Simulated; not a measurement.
# B₂H (doublet): one geometry, many settings at distance B1–B2 = 2.884 Å

What do other methods and options give for B₂H (doublet) at this geometry, and how long do they take?

Computed with an electronic-structure code, Gaussian basis. Level: the settings change from run to run.

13 further runs of the same task are left out: 10 that didn't finish, 3 set aside as unsound or not needed.

### 1 The geometry

The geometry derives from a PBE0/def2-TZVP stationary point (not a proven minimum). One bond is set to the value named and the two fragments are kept rigid.

3 atoms, charge 0, spin multiplicity 2.

Atoms are counted from 1 here; the program's logs count them from 0.

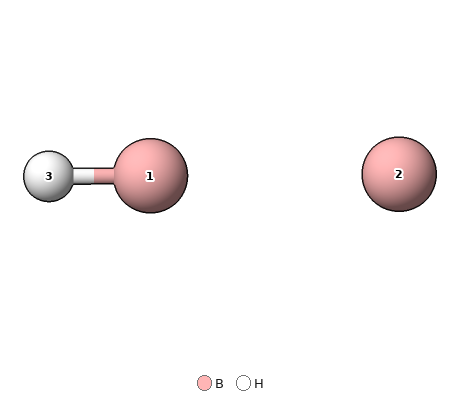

The geometry (boron pink, hydrogen white); atoms are numbered from 1 in the order of the file.

### 2 MP2 on UHF/6-31G

in.yaml reads:

```yaml
crystal:
  periodic: [false, false, false]
  atoms:
    - {symbol: B, position_ang: [0.000000, 0.000000, 0.568852]}
    - {symbol: B, position_ang: [0.000000, 0.000000, -2.315148]}
    - {symbol: H, position_ang: [0.000000, 0.000000, 1.746296]}
basis:
  gaussian: {orbitals: 6-31G}
magnetization: {spin_polarized: true, initial_magnetization: 1}
correlation: {method: mp2, electrons: valence}
```

Launch:

```sh
> dft run in.yaml --threads 1 --pin off --events-out ev --progress --plain --max-ram 2393MiB
```

Output:

```text
Functional definition: HF
  name "HF"
  cite "Fock, Z. Phys. 61, 126 (1930) doi:10.1007/BF01340294"
  parent pbe
  exchange = exact_x
  correlation = 0
284 factors; integrals over basis functions are off by at most 2.5e-4 eV
mean field evaluation 1: about -1348.2339 eV, gradient 8.1e0 eV
mean field evaluation 2: about -1348.2331 eV, gradient 8.1e0 eV
mean field evaluation 4: about -1349.5304 eV, gradient 1.8e0 eV
mean field evaluation 8: about -1349.4325 eV, gradient 6.1e-1 eV
mean field evaluation 16: about -1350.5770 eV, gradient 2.8e-6 eV
mean field evaluation 32: about -1350.6994 eV, gradient 1.2e-2 eV
mean field evaluation 64: about -1349.4805 eV, gradient 6.8e0 eV
mean field evaluation 96: about -1350.2301 eV, gradient 2.9e-1 eV
mean field evaluation 128: about -1350.7028 eV, gradient 3.1e-1 eV
mean field evaluation 160: about -1350.6995 eV, gradient 5.2e-4 eV
mean field evaluation 192: about -1350.6344 eV, gradient 7.6e-1 eV
mean field evaluation 224: about -1349.7230 eV, gradient 1.8e0 eV
mean field evaluation 256: about -1350.7108 eV, gradient 7.9e-2 eV
mean field -1350.71511620 eV, -49.6378649728 hartree, gradient 2.2e-6 eV, S^2 1.193859; 24 other end points of the search recorded, 0 dependent functions left out
2 core orbitals not correlated: weight in the atoms' cores, before any rotation towards them, 1.000 or more for the frozen orbitals, at most 0.000 for the correlated occupied ones
reference -1350.71511620 eV, -49.6378649728 hartree; 4, 3 occupied and 14, 15 virtual orbitals, 284 factors
second order -1.48791922 eV of doubles, -0.00000000 eV of singles
Total energy: -1352.20303542 eV, -49.6925449954 hartree
```

Run time: 0.48 s. Hardware: 1 thread of Arm Neoverse V1, shared host.

From the report: ⟨S²⟩ of the determinant 1.194 (pure doublet: 0.75).

### 3 HF/6-31G

in.yaml, as its differences from that of step 2:

```diff
@@ -8,3 +8,5 @@
   gaussian: {orbitals: 6-31G}
-magnetization: {spin_polarized: true, initial_magnetization: 1}
-correlation: {method: mp2, electrons: valence}
+magnetization: {spin_polarized: false, initial_magnetization: 1}
+hamiltonian: {xc: hf}
+scf: {lower_state_search: light}
+output: {forces: true, orbitals: {seedname: orbitals}}
```

Same command.

Output, cut to the lines that bear on the results:

```text
Functional definition: HF
  name "HF"
  cite "Fock, Z. Phys. 61, 126 (1930) doi:10.1007/BF01340294"
  parent pbe
[...]
284 factors; integrals over basis functions are off by at most 2.5e-4 eV
[...]
mean field -1350.56461347 eV, -49.6323340993 hartree, gradient 2.7e-5 eV, S^2 0.750000; 4 other end points of the search recorded, 0 dependent functions left out
[...]
reference -1350.56461347 eV, -49.6323340993 hartree; 6, 5 occupied and 14, 15 virtual orbitals, 284 factors
Total energy: -1350.56461347 eV, -49.6323340993 hartree
Atom 0 at     0.000000     0.000000     0.568852 Å, force     0.000000    -0.000000    -1.144499 eV/Å
Atom 1 at     0.000000     0.000000    -2.315148 Å, force    -0.000000    -0.000000     0.115449 eV/Å
Atom 2 at     0.000000     0.000000     1.746296 Å, force    -0.000000     0.000000     1.029049 eV/Å
Dipole moment:     0.000000    -0.000000     0.644067 e Å
```

Wall time 0.18 s (1 thread of Arm Neoverse V1, shared host).

### 4 MRCISD+Q(relaxed)(7,6)/cc-pVDZ

in.yaml reads:

```yaml
crystal:
  periodic: [false, false, false]
  atoms:
    - {symbol: B, position_ang: [0.000000, 0.000000, 0.568852]}
    - {symbol: B, position_ang: [0.000000, 0.000000, -2.315148]}
    - {symbol: H, position_ang: [0.000000, 0.000000, 1.746296]}
basis:
  gaussian: {orbitals: cc-pVDZ}
magnetization: {spin_polarized: false, initial_magnetization: 1}
correlation: {method: fic_mrcisd_q_relaxed, electrons: outside_noble_gas, active_space: {window: {electrons: 7, orbitals: 6}, states: [{multiplicity: 2, weights: [1, 1]}, {multiplicity: 4, weights: [1]}], root: 1}}
accuracy: high
scf: {lower_state_search: off}
```

Launched as before.

Output:

```text
Functional definition: HF
  name "HF"
  cite "Fock, Z. Phys. 61, 126 (1930) doi:10.1007/BF01340294"
  parent pbe
  exchange = exact_x
  correlation = 0
these checks for a lower state are left out or cut short: stability, starts, cluster_reference, orbital_swaps, neighbouring_geometries, increment
627 factors; integrals over basis functions are off by at most 2.9e-9 eV
mean field evaluation 1: about -1348.8559 eV, gradient 1.1e1 eV
mean field evaluation 2: about -1348.8561 eV, gradient 1.1e1 eV
mean field evaluation 4: about -1350.4859 eV, gradient 4.8e0 eV
mean field evaluation 8: about -1351.1482 eV, gradient 3.6e-1 eV
mean field evaluation 16: about -1351.1527 eV, gradient 1.4e-8 eV
mean field -1351.15273667 eV, -49.6539472282 hartree, gradient 1.4e-8 eV, S^2 0.750000; 0 other end points of the search recorded, 0 dependent functions left out
reference -1351.15273667 eV, -49.6539472282 hartree; 6, 5 occupied and 27, 28 virtual orbitals, 627 factors
state -1351.96545969 eV, -49.6838142485 hartree
state -1350.65634675 eV, -49.6357052354 hartree
contracted CI cycle   1: correlation 0.00000000 eV, 0.0000000000 hartree, residual 1.17e1 eV
contracted CI cycle   2: correlation -2.93731436 eV, -0.1079443118 hartree, residual 2.74e0 eV
contracted CI cycle   3: correlation -3.12584220 eV, -0.1148725819 hartree, residual 1.33e0 eV
contracted CI cycle   4: correlation -3.17283741 eV, -0.1165996243 hartree, residual 6.76e-1 eV
contracted CI cycle   5: correlation -3.18616459 eV, -0.1170893892 hartree, residual 3.10e-1 eV
contracted CI cycle   6: correlation -3.18874446 eV, -0.1171841974 hartree, residual 1.58e-1 eV
contracted CI cycle   7: correlation -3.18983290 eV, -0.1172241968 hartree, residual 1.20e-1 eV
contracted CI cycle   8: correlation -3.19036393 eV, -0.1172437119 hartree, residual 7.94e-2 eV
contracted CI cycle   9: correlation -3.19054750 eV, -0.1172504581 hartree, residual 3.67e-2 eV
contracted CI cycle  10: correlation -3.19058229 eV, -0.1172517365 hartree, residual 1.48e-2 eV
contracted CI cycle  11: correlation -3.19058763 eV, -0.1172519327 hartree, residual 6.27e-3 eV
contracted CI cycle  12: correlation -3.19058865 eV, -0.1172519702 hartree, residual 2.33e-3 eV
contracted CI cycle  13: correlation -3.19058878 eV, -0.1172519750 hartree, residual 1.04e-3 eV
contracted CI cycle  14: correlation -3.19058880 eV, -0.1172519759 hartree, residual 4.39e-4 eV
contracted CI cycle  15: correlation -3.19058881 eV, -0.1172519761 hartree, residual 1.84e-4 eV
contracted CI cycle  16: correlation -3.19058881 eV, -0.1172519761 hartree, residual 7.77e-5 eV
contracted CI cycle  17: correlation -3.19058881 eV, -0.1172519761 hartree, residual 3.46e-5 eV
contracted CI cycle  18: correlation -3.19058881 eV, -0.1172519761 hartree, residual 1.91e-5 eV
contracted CI cycle  19: correlation -3.19058881 eV, -0.1172519761 hartree, residual 9.75e-6 eV
contracted CI cycle  20: correlation -3.19058881 eV, -0.1172519761 hartree, residual 4.95e-6 eV
contracted CI cycle  21: correlation -3.19058881 eV, -0.1172519761 hartree, residual 2.61e-6 eV
contracted CI cycle  22: correlation -3.19058881 eV, -0.1172519761 hartree, residual 1.51e-6 eV
contracted CI cycle  23: correlation -3.19058881 eV, -0.1172519761 hartree, residual 9.95e-7 eV
contracted CI cycle  24: correlation -3.19058881 eV, -0.1172519761 hartree, residual 5.96e-7 eV
contracted CI cycle  25: correlation -3.19058881 eV, -0.1172519761 hartree, residual 2.82e-7 eV
contracted CI cycle  26: correlation -3.19058881 eV, -0.1172519761 hartree, residual 1.24e-7 eV
state -1351.96545969 eV, -49.6838142485 hartree; corrected -1355.49554062 eV, -49.8135423300 hartree
contracted CI cycle   1: correlation -0.00000000 eV, -0.0000000000 hartree, residual 1.14e1 eV
contracted CI cycle   2: correlation -2.86675288 eV, -0.1053512253 hartree, residual 2.56e0 eV
contracted CI cycle   3: correlation -3.04275817 eV, -0.1118193004 hartree, residual 1.14e0 eV
contracted CI cycle   4: correlation -3.07867968 eV, -0.1131393914 hartree, residual 5.36e-1 eV
contracted CI cycle   5: correlation -3.08610657 eV, -0.1134123247 hartree, residual 2.22e-1 eV
contracted CI cycle   6: correlation -3.08723385 eV, -0.1134537515 hartree, residual 8.00e-2 eV
contracted CI cycle   7: correlation -3.08739106 eV, -0.1134595288 hartree, residual 3.08e-2 eV
contracted CI cycle   8: correlation -3.08742323 eV, -0.1134607111 hartree, residual 1.68e-2 eV
contracted CI cycle   9: correlation -3.08743583 eV, -0.1134611742 hartree, residual 1.22e-2 eV
contracted CI cycle  10: correlation -3.08744107 eV, -0.1134613665 hartree, residual 6.71e-3 eV
contracted CI cycle  11: correlation -3.08744238 eV, -0.1134614145 hartree, residual 3.05e-3 eV
contracted CI cycle  12: correlation -3.08744272 eV, -0.1134614270 hartree, residual 1.73e-3 eV
contracted CI cycle  13: correlation -3.08744283 eV, -0.1134614314 hartree, residual 1.03e-3 eV
contracted CI cycle  14: correlation -3.08744287 eV, -0.1134614326 hartree, residual 5.25e-4 eV
contracted CI cycle  15: correlation -3.08744288 eV, -0.1134614329 hartree, residual 2.43e-4 eV
contracted CI cycle  16: correlation -3.08744288 eV, -0.1134614330 hartree, residual 1.03e-4 eV
contracted CI cycle  17: correlation -3.08744288 eV, -0.1134614330 hartree, residual 4.77e-5 eV
contracted CI cycle  18: correlation -3.08744288 eV, -0.1134614330 hartree, residual 2.22e-5 eV
contracted CI cycle  19: correlation -3.08744288 eV, -0.1134614330 hartree, residual 9.47e-6 eV
contracted CI cycle  20: correlation -3.08744288 eV, -0.1134614330 hartree, residual 3.97e-6 eV
contracted CI cycle  21: correlation -3.08744288 eV, -0.1134614330 hartree, residual 2.04e-6 eV
contracted CI cycle  22: correlation -3.08744288 eV, -0.1134614330 hartree, residual 1.04e-6 eV
state -1350.65634675 eV, -49.6357052354 hartree; corrected -1354.04906257 eV, -49.7603852420 hartree
state -1350.81475727 eV, -49.6415267147 hartree
contracted CI cycle   1: correlation 0.00000000 eV, 0.0000000000 hartree, residual 1.14e1 eV
contracted CI cycle   2: correlation -2.87318860 eV, -0.1055877334 hartree, residual 2.62e0 eV
contracted CI cycle   3: correlation -3.05159754 eV, -0.1121441410 hartree, residual 1.29e0 eV
contracted CI cycle   4: correlation -3.09998002 eV, -0.1139221645 hartree, residual 6.09e-1 eV
contracted CI cycle   5: correlation -3.11031635 eV, -0.1143020175 hartree, residual 3.04e-1 eV
contracted CI cycle   6: correlation -3.11264214 eV, -0.1143874889 hartree, residual 1.32e-1 eV
contracted CI cycle   7: correlation -3.11334480 eV, -0.1144133110 hartree, residual 9.93e-2 eV
contracted CI cycle   8: correlation -3.11376441 eV, -0.1144287314 hartree, residual 7.46e-2 eV
contracted CI cycle   9: correlation -3.11394793 eV, -0.1144354759 hartree, residual 3.38e-2 eV
contracted CI cycle  10: correlation -3.11397950 eV, -0.1144366358 hartree, residual 1.61e-2 eV
contracted CI cycle  11: correlation -3.11398806 eV, -0.1144369505 hartree, residual 9.06e-3 eV
contracted CI cycle  12: correlation -3.11399099 eV, -0.1144370580 hartree, residual 5.19e-3 eV
contracted CI cycle  13: correlation -3.11399173 eV, -0.1144370854 hartree, residual 2.18e-3 eV
contracted CI cycle  14: correlation -3.11399186 eV, -0.1144370902 hartree, residual 9.19e-4 eV
contracted CI cycle  15: correlation -3.11399188 eV, -0.1144370910 hartree, residual 4.24e-4 eV
contracted CI cycle  16: correlation -3.11399189 eV, -0.1144370912 hartree, residual 1.88e-4 eV
contracted CI cycle  17: correlation -3.11399189 eV, -0.1144370912 hartree, residual 9.65e-5 eV
contracted CI cycle  18: correlation -3.11399189 eV, -0.1144370912 hartree, residual 4.10e-5 eV
contracted CI cycle  19: correlation -3.11399189 eV, -0.1144370912 hartree, residual 1.65e-5 eV
contracted CI cycle  20: correlation -3.11399189 eV, -0.1144370912 hartree, residual 7.98e-6 eV
contracted CI cycle  21: correlation -3.11399189 eV, -0.1144370912 hartree, residual 4.42e-6 eV
contracted CI cycle  22: correlation -3.11399189 eV, -0.1144370912 hartree, residual 2.05e-6 eV
contracted CI cycle  23: correlation -3.11399189 eV, -0.1144370912 hartree, residual 9.12e-7 eV
contracted CI cycle  24: correlation -3.11399189 eV, -0.1144370912 hartree, residual 3.78e-7 eV
contracted CI cycle  25: correlation -3.11399189 eV, -0.1144370912 hartree, residual 2.03e-7 eV
state -1350.81475727 eV, -49.6415267147 hartree; corrected -1354.26515957 eV, -49.7683266603 hartree
Total energy: -1354.04906257 eV, -49.7603852420 hartree
Checks for a lower state left out: stability, starts, cluster_reference, orbital_swaps, neighbouring_geometries, increment
```

Wall time 2.8 s (1 thread of Arm Neoverse V1, shared host).

From the report: 150 determinants; active occupations (of the averaged states) 2.00, 1.99, 1.29, 1.00, 0.69, 0.03.

### 5 CASCI(3,3)/6-31G

in.yaml reads:

```yaml
crystal:
  periodic: [false, false, false]
  atoms:
    - {symbol: B, position_ang: [0.000000, 0.000000, 0.568852]}
    - {symbol: B, position_ang: [0.000000, 0.000000, -2.315148]}
    - {symbol: H, position_ang: [0.000000, 0.000000, 1.746296]}
basis:
  gaussian: {orbitals: 6-31G}
magnetization: {spin_polarized: false, initial_magnetization: 1}
correlation: {active_space: {window: {electrons: 3, orbitals: 3}, fixed_orbitals: true}}
scf: {lower_state_search: off}
```

Same command.

Output:

```text
Functional definition: HF
  name "HF"
  cite "Fock, Z. Phys. 61, 126 (1930) doi:10.1007/BF01340294"
  parent pbe
  exchange = exact_x
  correlation = 0
these checks for a lower state are left out or cut short: stability, starts, cluster_reference, orbital_swaps, neighbouring_geometries, increment
284 factors; integrals over basis functions are off by at most 2.5e-4 eV
mean field evaluation 1: about -1348.2720 eV, gradient 1.1e1 eV
mean field evaluation 2: about -1348.2710 eV, gradient 1.1e1 eV
mean field evaluation 4: about -1349.8730 eV, gradient 5.1e0 eV
mean field evaluation 8: about -1350.5652 eV, gradient 2.6e-1 eV
mean field -1350.56461347 eV, -49.6323340993 hartree, gradient 3.4e-6 eV, S^2 0.750000; 0 other end points of the search recorded, 0 dependent functions left out
reference -1350.56461347 eV, -49.6323340993 hartree; 6, 5 occupied and 14, 15 virtual orbitals, 284 factors
state -1350.67799494 eV, -49.6365007917 hartree
Total energy: -1350.67799494 eV, -49.6365007917 hartree
Checks for a lower state left out: stability, starts, cluster_reference, orbital_swaps, neighbouring_geometries, increment
```

Wall time 0.09 s (1 thread of Arm Neoverse V1, shared host).

From the report: 2 determinants; active occupations 1.97, 1.00, 0.03.

### 6 CCSD(T) on ROHF/6-31G

in.yaml reads:

```yaml
crystal:
  periodic: [false, false, false]
  atoms:
    - {symbol: B, position_ang: [0.000000, 0.000000, 0.568852]}
    - {symbol: B, position_ang: [0.000000, 0.000000, -2.315148]}
    - {symbol: H, position_ang: [0.000000, 0.000000, 1.746296]}
basis:
  gaussian: {orbitals: 6-31G, fitting: {mean_field: def2-universal-jkfit}}
magnetization: {spin_polarized: false, initial_magnetization: 1}
correlation: {method: ccsd_t, electrons: all}
accuracy: high
scf: {lower_state_search: light}
output: {forces: true}
```

The command is unchanged.

Output, cut to the lines that bear on the results:

```text
Functional definition: HF
  name "HF"
  cite "Fock, Z. Phys. 61, 126 (1930) doi:10.1007/BF01340294"
  parent pbe
[...]
168 factors; integrals over basis functions are off by at most 4.7e-2 eV
[...]
mean field -1350.56390014 eV, -49.6323078852 hartree, gradient 2.2e-8 eV, S^2 0.750000; 13 other end points of the search recorded, 0 dependent functions left out
[...]
determinant -1350.56390014 eV, -49.6323078852 hartree, with singles and doubles -1353.47008573 eV, -49.7391082358 hartree
determinant -1349.66948701 eV, -49.5994388086 hartree, with singles and doubles -1352.69967095 eV, -49.7107960146 hartree
determinant -1349.39999362 eV, -49.5895351094 hartree, with singles and doubles -1353.11598391 eV, -49.7260952336 hartree
determinant -1349.34106422 eV, -49.5873694937 hartree, with singles and doubles -1353.08766004 eV, -49.7250543506 hartree
[...]
determinant -1349.39999362 eV, -49.5895351094 hartree, with singles and doubles -1353.10887871 eV, -49.7258341226 hartree
determinant -1349.34106422 eV, -49.5873694937 hartree, with singles and doubles -1353.20597582 eV, -49.7294023756 hartree
reference -1350.56390014 eV, -49.6323078852 hartree; 6, 5 occupied and 14, 15 virtual orbitals, 168 factors
second order -1.77698096 eV of doubles, -0.00554143 eV of singles
cycle   1  -2.93349603 eV  change   -6.1e-6 eV  update   4.9e-6
[...]
cycle  24  -2.93349869 eV  change  -1.3e-10 eV  update   1.3e-9
perturbative correction -0.07273768 eV, -0.0026730605 hartree
[...]
Total energy: -1353.57013652 eV, -49.7427850344 hartree
Atom 0 at     0.000000     0.000000     0.568852 Å, force     0.000000     0.000000    -2.284374 eV/Å
Atom 1 at     0.000000     0.000000    -2.315148 Å, force    -0.000000     0.000000     0.780530 eV/Å
Atom 2 at     0.000000     0.000000     1.746296 Å, force    -0.000000    -0.000000     1.503844 eV/Å
Dipole moment:    -0.000000     0.000000     0.334078 e Å
```

It took 1.6 s on 1 thread of Arm Neoverse V1, shared host.

From the report: correlation -3.0062 eV; T1 0.047; largest double amplitude 0.15.

(Continued in part 2 of 2.)
